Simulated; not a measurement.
# CaBW: the cost of one run

Method: DFT PBE, scalar-relativistic, plane waves, PAW.

2 further runs of the same task are left out: 2 that didn't finish.

## Step 1: The system as given

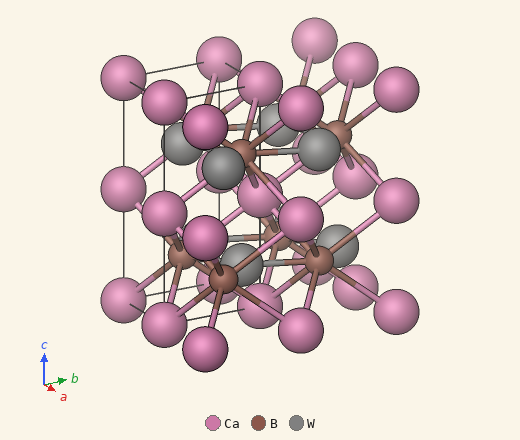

The starting structure, seen slightly off an axis (calcium pink, boron brown, tungsten grey). 2×2×1 cells are drawn. Atoms on the faces are drawn again on the opposite ones.

As a file:

```cif
data_structure
_symmetry_space_group_name_H-M 'P6_3/mmc'
_symmetry_Int_Tables_number 194
_cell_length_a 4.1083
_cell_length_b 4.1083
_cell_length_c 6.6313
_cell_angle_alpha 90.000
_cell_angle_beta 90.000
_cell_angle_gamma 120.000
_cell_volume 96.93
loop_
_atom_site_label
_atom_site_type_symbol
_atom_site_symmetry_multiplicity
_atom_site_Wyckoff_symbol
_atom_site_fract_x
_atom_site_fract_y
_atom_site_fract_z
_atom_site_occupancy
Ca1 Ca 2 a 0.00000 0.00000 0.50000 1
B1 B 2 d 0.66667 0.33333 0.25000 1
W1 W 2 c 0.66667 0.33333 0.75000 1
```

The cell is invented: species swapped into a database cell of HoCuSn (P6_3/mmc, No. 194), with Ca on the Ho sites, B on the Cu sites and W on the Sn sites. Its size is a rough estimate.

## Step 2: The guess as it stands, on a coarse mesh

File input.yaml:

```yaml
crystal:
  lattice:
    - [4.10831002, 0.0, 0.0]
    - [-2.05415501, 3.55790085, 0.0]
    - [0.0, 0.0, 6.63128675]
  atoms:
    - { symbol: Ca, position: [0.0, 0.0, 0.5] }
    - { symbol: Ca, position: [0.0, 0.0, 0.0] }
    - { symbol: B, position: [0.66666667, 0.33333333, 0.25] }
    - { symbol: B, position: [0.33333333, 0.66666667, 0.75] }
    - { symbol: W, position: [0.66666667, 0.33333333, 0.75] }
    - { symbol: W, position: [0.33333333, 0.66666667, 0.25] }
basis:
  ecutwfc: 420
kpoints:
  mp_grid: { grid: [6, 6, 4] }
hamiltonian:
  xc: pbe
scf:
  occupations: { method: gaussian, width: 0.1 }
  lower_state_search: "off"
output:
  forces: true
  stress: true
  eigenvalues: true
```

Run with:

```console
$ dft run input.yaml --threads 1 --pin off --max-ram 2560MiB --backend cpu --events-out ev --progress --plain --runs-dir out
```

Q: Estimate wall time and peak memory on 1 thread of Intel Xeon 6975P-C (Granite Rapids), shared host.

About 1.7 s, with a peak of 0.47 GiB.
